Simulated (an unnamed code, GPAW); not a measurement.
# Energy-loss spectra of TiO2 (model structure) at finite momentum

Wanted: the plasmon energy of TiO2 (model structure) and how it moves with q. The cell was made here by substitution or stacking, whether or not such a phase is known. The cell is first relaxed with the unnamed code.

Calculated with GPAW 26.7.0; DFT, PBE, plane-wave PAW (GPAW data sets), scalar-relativistic, RPA, finite momentum transfer.

### Step 1. The structure

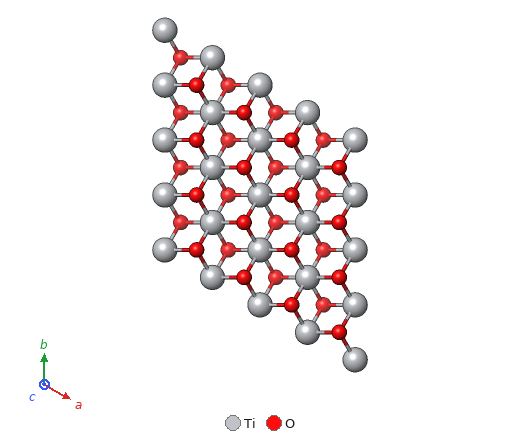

The starting structure, seen from above (titanium light grey, oxygen red). 4×4×1 cells are drawn. Some periodic images of atoms are drawn too.

The cell holds 3 atoms: 1 Ti and 2 O. Its edges and angles: a = 2.765 Å, b = 2.765 Å, c = 28.414 Å, α = 90.0°, β = 90.0°, γ = 120.0°. All S replaced by O in a single layer of TiS2. Vacuum lies along c. The height across the vacuum is the one that the program set for its solve, not the one typed.

### Step 2. Relaxation

The structure was built or cut out here, so it is relaxed before any spectrum is computed.

This step: DFT, PBE, plane-wave PAW, default files, scalar-relativistic, relaxation (unnamed code).

File input.yaml:

```yaml
crystal:
  lattice:
    - [2.76464216, 0.0, 0.0]
    - [-1.38232108, 2.39425035, 0.0]
    - [0.0, 0.0, 18.8475]
  atoms:
    - { symbol: Ti, position: [0.0, 0.0, 0.5] }
    - { symbol: O, position: [0.33333333, 0.66666667, 0.43879176] }
    - { symbol: O, position: [0.66666667, 0.33333333, 0.56120824] }
  periodic: [true, true, false]
kpoints:
  mp_grid: { grid: [9, 9, 1] }
scf:
  occupations: { method: fermi_dirac, width: 0.05 }
hamiltonian:
  xc: pbe
output:
  forces: true
  stress: true
  write_density: true
  write_potential: true
  elf: true
  volumetric_format: npy
relax:
  f_tol: 0.02
  max_steps: 50
  cell: {}
```

On the command line:

```console
$ dft run input.yaml --threads 1 --pin off --max-ram 4096MiB --backend cpu --events-out ev --progress --plain --runs-dir out
```

Numbers of over 12 decimals in the logs are rounded to 6 here.

Log:

```text
[...]
F+E_penalty+E_count = -3638.31832613 eV   max|allowed force component| = 2.642e-3 eV/Å   (the final SCF, on the basis selected at the relaxed cell)
  cell:  # Å, volume = 219.8765 Å³
    - [2.989195, 0.0, 0]
    - [-1.494597, 2.588719, 0]
    - [0, 0, 28.414489]
  atoms:
    - { symbol: Ti, position: [0, 0, 0.331653] }
    - { symbol: O, position: [0.333333, 0.666667, 0.297690] }
    - { symbol: O, position: [0.666667, 0.333333, 0.365616] }
[key lines of the parts left out:]
SCF converged after 7 iterations
Free energy (F): -3638.318326 eV
Fermi energy:    -6.904794 eV
P = ½ c Tr σ = 0.0079 N/m
```

Wall time 21 s (1 thread of Arm Neoverse V2, shared host); peak memory 0.42 GiB.

With the open boundary the program solves in a cell lengthened to 28.4 Å along the normal; volumes below are of that cell.

The steps of the relaxation:

```csv
step,energy less that of the first step (eV),largest force component (eV/Å),volume (Å³)
1,0.0000,2.0872,188.08
2,-0.7157,0.3888,206.75
3,-0.7822,0.0605,215.03
4,-0.7834,0.0322,216.73
5,-0.7834,0.0020,216.94
6*,-0.8411,0.0015,216.94
7,-0.8437,0.0006,219.42
8,-0.8435,0.0026,219.88
9*,-0.8456,0.0026,219.88
```

Relaxation steps marked * repeat the geometry before them on a plane-wave basis chosen anew for their cell, so energy and pressure can jump there.

The run keeps the 12 symmetry operations that it works with, so distortions that break them were not tested.

| cell as run | before | after | change |
| --- | --- | --- | --- |
| a (Å) | 2.765 | 2.989 | +8.1 % |
| b (Å) | 2.765 | 2.989 | +8.1 % |

The atoms that moved most (Å, along periodic axes as changes of fractional coordinates times the final cell, across vacuum about the mean position):

```
atom     dx     dy      dz  length
  O3  0.000  0.000  -0.189   0.189
  O2  0.000  0.000   0.189   0.189
```

The relaxed structure:

```cif
data_structure
_symmetry_space_group_name_H-M 'P 1'
_symmetry_Int_Tables_number 1
_cell_length_a 2.9892
_cell_length_b 2.9892
_cell_length_c 28.4145
_cell_angle_alpha 90.000
_cell_angle_beta 90.000
_cell_angle_gamma 120.000
_cell_volume 219.88
loop_
_atom_site_label
_atom_site_type_symbol
_atom_site_fract_x
_atom_site_fract_y
_atom_site_fract_z
_atom_site_occupancy
Ti1 Ti 0.00000 0.00000 0.33165 1
O2 O 0.33333 0.66667 0.29769 1
O3 O 0.66667 0.33333 0.36562 1
```

The relaxation ends with a largest force component of 0.0026 eV/Å.

### Step 3. Ground state

First the ground state: is it a metal or has it a gap?

This step: DFT, PBE, plane-wave PAW (GPAW data sets), scalar-relativistic, ground state (GPAW 26.7.0).

The cell differs from the one that the last finished run ended in (c 28.414 → 18.848 Å).

File gs.py:

```python
from ase import Atoms
from ase.dft.bandgap import bandgap
from gpaw import GPAW, PW, FermiDirac

atoms = Atoms(['Ti', 'O', 'O'],
              cell=[[2.98919477, 0.00000000, 0.00000000],
                    [-1.49459738, 2.58871861, 0.00000000],
                    [0.00000000, 0.00000000, 18.84750000]],
              scaled_positions=[[0.00000000, 0.00000000, 0.50000000],
                                [0.33333333, 0.66666667, 0.44879668],
                                [0.66666667, 0.33333333, 0.55120332]],
              pbc=[True, True, False])
atoms.calc = GPAW(mode=PW(500), xc='PBE', kpts={'size': (9, 9, 1), 'gamma': True},
                  occupations=FermiDirac(0.05), maxiter=150, txt='gs.txt')
print('energy (eV)', atoms.get_potential_energy())
print('Fermi level (eV)', atoms.calc.get_fermi_level())
print('valence electrons', atoms.calc.get_number_of_electrons())
print('gap (eV)', bandgap(atoms.calc, output=None)[0])
print('direct gap (eV)', bandgap(atoms.calc, direct=True, output=None)[0])
atoms.calc.write('gs.gpw')
```

On the command line:

```console
$ OMP_NUM_THREADS=1 python gs.py
```

Log:

```text
__  _  _
 | _ |_)|_||  |
 |__||  | ||/\| - 26.7.0

Versions:
  Python: 3.12.14
  ASE:    3.29.0
  Numpy:  2.5.5
  Scipy:  1.18.1
  Libxc:  7.0.0

Input parameters:
  mode=PW(ecut=500.0),
  kpts=MonkhorstPack(size=(9, 9, 1), gamma=True),
  maxiter=150,
  occupations=Occupations(name='fermi-dirac', width=0.05, fixmagmom=False),
  xc=XC(name='PBE')

Diagonalizing LCAO Hamiltonian
Converting LCAO to pw mode

           O

[...]
|         17 |         1.921 |     0.000 |
|         18 |         2.410 |     0.000 |

Gap: 2.764 eV
Transition (v -> c):
  (s=0, k=7, n=11, [0.22, 0.11, 0.00]) -> (s=0, k=0, n=12, [0.00, 0.00, 0.00])
Direct/indirect transitions are different
Direct gap: 2.908 eV
Transition at: (s=0, k=0, n=11, [0.00, 0.00, 0.00])
vacuum-level: 2.845  # V

--- standard output ---
energy (eV) -24.907841
Fermi level (eV) -4.381373
valence electrons 24.0
gap (eV) 2.763588
direct gap (eV) 2.907631
[key lines of the parts left out:]
Converged in 14 steps
Free energy:     -24.907841
dipole moment: (-4.814139, -8.338333, 0.000005)  # |e|*Ang
```

This step gave:

| Quantity | Value |
| --- | --- |
| energy | -24.91 eV |
| Fermi energy | -4.381 eV |
| gap on the k-mesh | 2.764 eV |
| direct gap on the mesh | 2.908 eV |
| electrons | 24 |

There is a gap, 2.76 eV on this mesh (points off the mesh can give less).

### Step 4. Bands for the response

The response needs many more empty bands than the density does.

This step: DFT, PBE, plane-wave PAW (GPAW data sets), scalar-relativistic, bands at fixed density (GPAW 26.7.0).

File nscf.py:

```python
from ase.dft.bandgap import bandgap
from gpaw import GPAW, FermiDirac

calc = GPAW('gs.gpw').fixed_density(kpts={'size': (24, 24, 1), 'gamma': True}, nbands=48, convergence={'bands': 42},
                                    occupations=FermiDirac(0.001), txt='nscf.txt')
print('gap (eV)', bandgap(calc, output=None)[0])
print('direct gap (eV)', bandgap(calc, direct=True, output=None)[0])
print('top band over the Fermi level (eV)', min(calc.get_eigenvalues(kpt=k)[41] for k in range(len(calc.get_ibz_k_points()))) - calc.get_fermi_level())
calc.write('full.gpw', mode='all')
```

On the command line:

```console
$ OMP_NUM_THREADS=1 python nscf.py
```

Log:

```text
Diagonalizing LCAO Hamiltonian
Converting LCAO to pw mode
convergence criteria:
- Maximum integral of absolute [eigenst]ate change: 4e-08 eV^2 / valence electron
maximum number of iterations: 150

SCF iterations
|iter     |      energy | eigst |  dens |
|iter:   1||             | +3.37 |       |
|iter:   2||             | +1.96 |       |
|iter:   3||             | +0.98 |       |
[...]
|iter:  14||             | -6.35 |       |
|iter:  15||             | -6.87 |       |
|iter:  16||             | -7.44c|       |
SCF steps: 16
  __  _  _
 | _ |_)|_||  |
 |__||  | ||/\| - 26.7.0

Versions:
  Python: 3.12.14
  ASE:    3.29.0
  Numpy:  2.5.5
  Scipy:  1.18.1
  Libxc:  7.0.0

Input parameters:
  mode=PW(ecut=500.0),
  convergence={'bands': 42},
  gpts=array([16, 16, 98]),
  kpts=MonkhorstPack(size=(24, 24, 1), gamma=True),
  maxiter=150,
  nbands=48,
  occupations=Occupations(name='fermi-dirac', width=0.001, fixmagmom=False),
  parallel={},
  xc=XC(name='PBE')

--- standard output ---
gap (eV) 2.718141
direct gap (eV) 2.907631
top band over the Fermi level (eV) 19.960770
```

This step gave:

* gap on the k-mesh: 2.718 eV

### Step 5. Loss at finite momentum

The inverse dielectric function at finite momentum is what electrons and inelastic X-rays measure.

This step: DFT, PBE, plane-wave PAW (GPAW data sets), scalar-relativistic, RPA, finite momentum transfer (GPAW 26.7.0).

File eels.py:

```python
import numpy as np
from gpaw.response.df import DielectricFunction

df = DielectricFunction('full.gpw', frequencies={'type': 'nonlinear', 'domega0': 0.03, 'omega2': 8},
                        ecut=50,
                        eta=0.05,
                        nbands=42,
                        truncation='2D',
                        txt='df.txt')
for i, q_c in enumerate([[0.0000000000, 0.0416666667, 0.0000000000], [0.0000000000, 0.0833333333, 0.0000000000], [0.0000000000, 0.2083333333, 0.0000000000], [0.0000000000, 0.3333333333, 0.0000000000], [0.0000000000, 0.5000000000, 0.0000000000]]):
    df.get_eels_spectrum(xc='RPA', q_c=np.array(q_c), filename=f'eels_{i}.csv')
```

On the command line:

```console
$ OMP_NUM_THREADS=1 python eels.py
```

Log:

```text
Using integrator: PointIntegrator
NonLinearFrequencyDescriptor(from 0.000 to 85.358 eV, 526 points)
Nonperiodic BCs:  [False False  True]
Using integrator: PointIntegrator
NonLinearFrequencyDescriptor(from 0.000 to 85.358 eV, 526 points)
Nonperiodic BCs:  [False False  True]

Calculating chi0 body with:
    Ground state adapter containing:
    Number of spins: 1
    Number of kpoints: 576
    Number of irreducible kpoints: 157
    Number of completely occupied states: 12
    Number of partially occupied states: 12

    Linear response parametrization:
    q_c: [0.0, 0.0416666667, 0.0]
    Number of frequency points: 526
    Planewave cutoff: 50.0
    Number of bands: 42
    Number of planewaves: 117
    Broadening (eta): 0.05

Integrating chi0 body.

Symmetries of q_c:
    Direct symmetries (Uq -> q): 1
    Indirect symmetries (TUq -> q): 0
In total 1 allowed symmetries.

  ( 1  0  0)
  ( 0  1  0)
  ( 0  0  1)

576 groups of equivalent kpoints. 0.0% reduction.

Integral kind: spectral function
```

Read-outs, printed or worked out from the files:

| Quantity | Value |
| --- | --- |
| centre of weight of the strongest loss peak in the window | 8.995 eV |

The loss function −Im 1/ε(q,E) has structure finer than the step of the table below, so its rows give means over 1 eV, whole bins alone (the curve runs from 0 to 19.9 eV). Peaks (eV: height): q = 0.10 Å⁻¹ 7.6: 1.12, 8.4: 2.30, 9.0: 2.26, 9.9: 2.03; q = 0.20 Å⁻¹ 9.3: 1.17, 10.4: 2.07; q = 0.51 Å⁻¹ 10.7: 0.923; q = 0.81 Å⁻¹ 11.0: 0.499, 14.4: 0.260; q = 1.21 Å⁻¹ 8.9: 0.103, 10.9: 0.178, 14.9: 0.228, 16.5: 0.145.

The momentum lies along (0.00, 1.00, 0.00); shown as far as the bands summed reach, 20 eV; for a sheet the height is as the program scales it. Table of loss function −Im 1/ε(q,E) by energy loss; means over each step:

```
energy loss (eV)  q = 0.10 Å⁻¹  q = 0.20 Å⁻¹  q = 0.51 Å⁻¹  q = 0.81 Å⁻¹  q = 1.21 Å⁻¹
               1       0.00132        6.4e-4        2.4e-4        1.5e-4        9.8e-5
               2       0.00380       0.00173        6.1e-4        3.9e-4        2.4e-4
               3        0.0755        0.0296       0.00750       0.00535       0.00294
               4         0.201        0.0806        0.0270        0.0159       0.00859
               5         0.383         0.165        0.0525        0.0315        0.0273
               6         0.340         0.141        0.0493        0.0394        0.0362
               7         0.535         0.188        0.0662        0.0395        0.0221
               8          1.27         0.356         0.100        0.0550        0.0275
               9          1.73         0.868         0.186         0.106        0.0707
              10          1.27          1.32         0.309         0.157        0.0696
              11         0.273         0.743         0.656         0.340         0.155
              12         0.173         0.233         0.294         0.168        0.0827
              13         0.182         0.212         0.194         0.134        0.0722
              14         0.200         0.215         0.229         0.183         0.149
              15         0.255         0.243         0.222         0.224         0.193
              16         0.257         0.242         0.189         0.169         0.132
              17         0.270         0.246         0.179         0.148         0.126
              18         0.304         0.287         0.210         0.164         0.118
              19         0.299         0.292         0.210         0.156         0.111
```

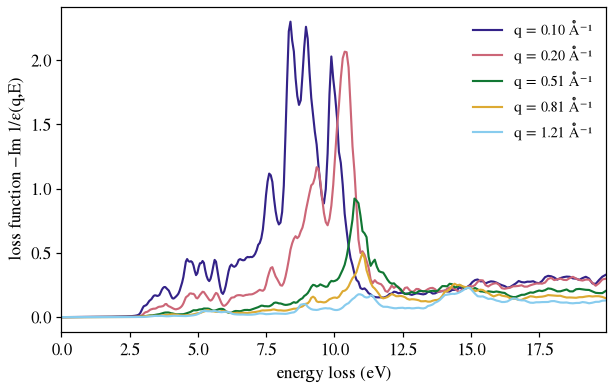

Loss function −Im 1/ε(q,E), plotted against energy loss.

### Step 6. Results

| Property | Result |
| --- | --- |
| centre of weight of the strongest loss peak in the window (loss at finite momentum, q = 0.10 per Å) | 9.00 eV |

At q = 0.10 Å⁻¹ the loss function has distinct maxima near 7.6 eV, 8.4 eV, 9.0 eV and 9.9 eV. Loss at finite momentum: the centre of weight of the main loss peak, taken over the points above half height, moves from 9.0 eV at q = 0.10 Å⁻¹ to 11.0 eV at 0.81 Å⁻¹. Heights and fine structure depend on the k-mesh and the broadening typed. The window ends at 20 eV, and stronger loss can lie above it. Excitons are missing, and the PBE gap sets the onset of loss too low as a rule.

[Machine, clock and banner lines and Python warnings are left out of the logs.]

[Logs are printed without paths, hosts, clocks, repeated set-up lines and the standing remarks that a program may print on its own settings, such as how far it seeks lower states.]

[Hosts, paths, dates, database ids (printed as entryN), source tags and the programs' standing remarks are cut or masked in the printed files.]
